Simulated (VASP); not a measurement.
# PbO: density of states

Litharge (PbO) in the tetragonal space group P4/nmm; a = 3.999 Å and c = 5.246 Å. Computed with r²SCAN in VASP (10 × 10 × 8 k-points). The cell was relaxed with r²SCAN. Zero is the top of the valence band.

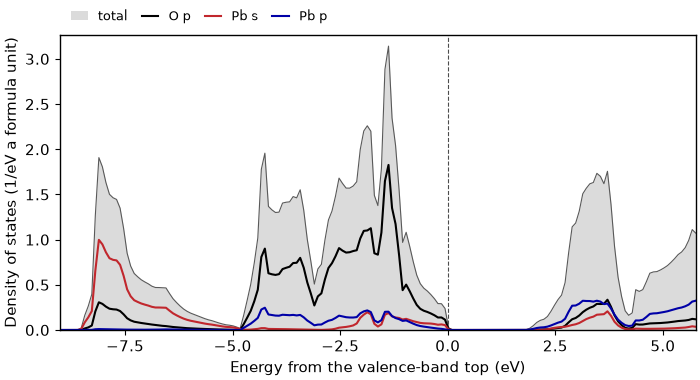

On the mesh of the run the filled and the empty states are 1.77 eV apart. The filled states reach without a break from zero down to about −8.5 eV and hold 8 electrons a formula unit; taken together they are mainly O p (about 40 %). The run's other 12 electrons a formula unit lie deeper. Gaps from r²SCAN tend to be too small. The curves by orbital and the shares of the total count only what lies inside spheres round the atoms; the rest lies between them. The run leaves out spin–orbit coupling, which for Pb splits and shifts bands noticeably. PbO is reported in other crystal structures too.

The run (VASP, SCF and DOS, r2SCAN, PbO, 4 atoms, k-mesh 10×10×8, cutoff 520 eV) took 4.5 min on 4 MPI ranks of Intel Xeon Platinum 8488C (Sapphire Rapids), shared host.
